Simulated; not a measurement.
# The crystal structure of YbMg₂Bi₂

YbMg₂Bi₂, trigonal, space group P3̄m1 (No. 164), a = 4.737 Å and c = 7.424 Å. Cell and atoms were relaxed with PBEsol.

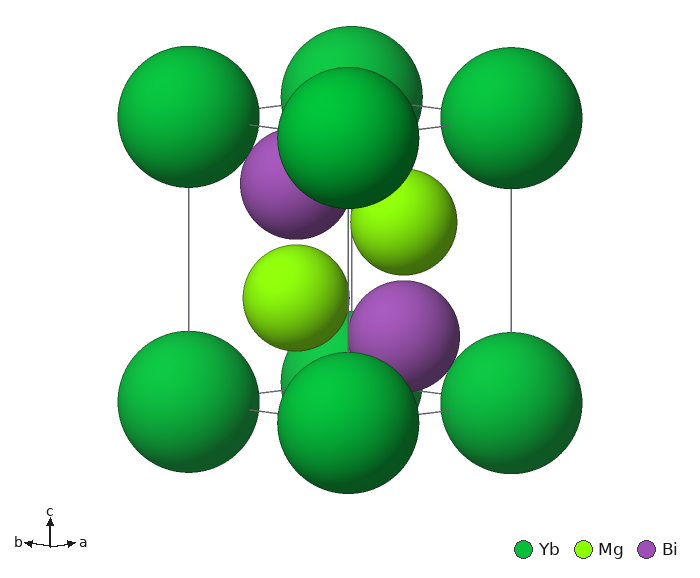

Balls are drawn so that nearest neighbours touch.

Around each Yb lie six Bi, at the corners of an octahedron, 3.23 Å away. Each Mg has four Bi neighbours, 2.91–2.98 Å away, at the corners of a tetrahedron. Around each Bi lie four Mg and three Yb, four at 2.91–2.98 Å and three at 3.23 Å.

The conventional cell holds 1 formula unit in 144.3 Å³, which makes a density of 7.36 g/cm³.

The run (cell relaxation, PBEsol, spin-orbit, YbMg2Bi2, 5 atoms, k-mesh 9×9×4, cutoff 420 eV) took 2.9 min on 8 threads of Arm Neoverse N1, shared host.
